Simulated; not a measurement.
# How the lattice of KF takes up heat

KF in the cubic space group Pm3̄m, with a = 3.081 Å. The phonons behind the curve were computed with LDA from force constants that density-functional perturbation theory gave on 4 × 4 × 4 wavevectors (a plane-wave cutoff of 420 eV and 8 × 8 × 8 k-points).

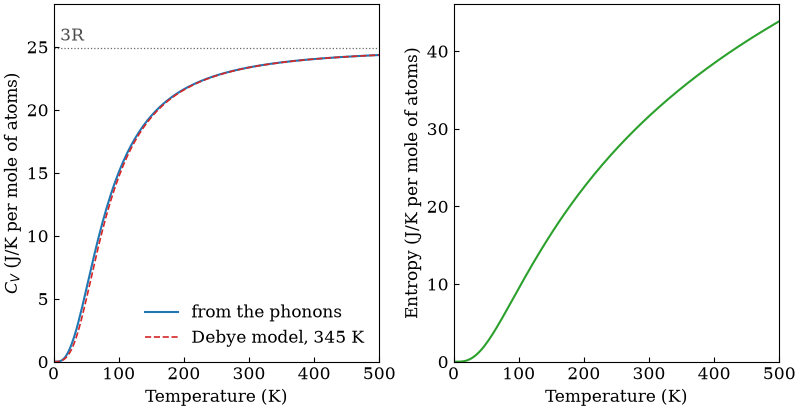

At 300 K the heat capacity is 23.4 J/K per mole of atoms, 94 % of the classical 3R = 24.9. Half of 3R is reached at 83 K and 90 % at 234 K. The highest phonon frequency is 338 cm⁻¹, which corresponds to 486 K: far below that temperature the stiffest modes are hardly excited. The dashed line is a Debye model with 345 K, taken from the second moment of the spectrum. It departs most near 50 K, where it is 0.8 J/K lower than the sum over the computed modes. The vibrational entropy at 300 K is 31.6 J/K per mole of atoms. All of this is harmonic, at constant volume.

KF normally takes another structure (Fm3̄m).

The run (DFPT phonons, LDA, KF, 2 atoms, k-mesh 8×8×8, cutoff 420 eV, q-mesh 4×4×4) took 78 s on 2 threads of Arm Neoverse V2, shared host.
